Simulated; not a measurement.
# Band structure of MoS₂, by shell

Two layers of MoS₂, with a = 3.113 Å in the plane. Calculated with the PBEsol functional and spin–orbit coupling (a plane-wave cutoff of 420 eV and 12 × 12 × 1 k-points). The size of the dots shows how much of each state lies on each shell, as shares of the weight projected on atoms.

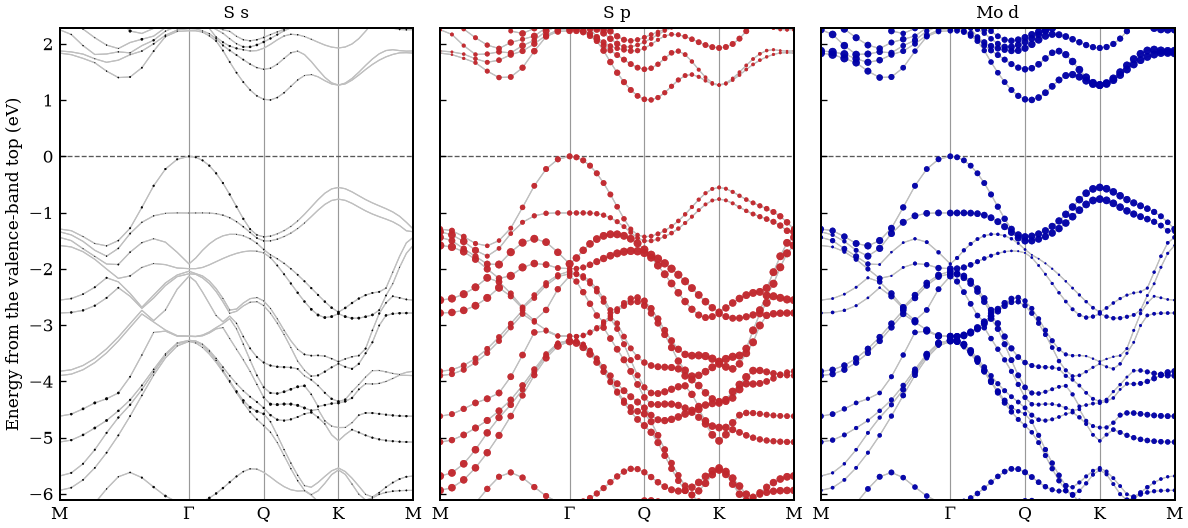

At the valence-band top, at Γ, 49 % of the weight lies on S p, 46 % on Mo d and 5 % on S s. At the conduction-band bottom, between Q and K (about 9 % of the way from Q), 57 % of the weight lies on Mo d, 39 % on S p and 3 % on S s. On the lines shown, the highest filled state is at Γ, the lowest empty one between Q and K (about 9 % of the way from Q). The gap between them is 1.00 eV and indirect; the smallest vertical gap is 1.82 eV, at K. Gaps from PBEsol tend to fall short of measured ones, often by a third or more.

Measured cost: 66 s on 4 threads of Arm Neoverse V2, shared host (SCF, fields at the nuclei and bands, PBEsol+D3(BJ), spin-orbit, MoS2, 6 atoms, k-mesh 12×12×1, cutoff 420 eV).
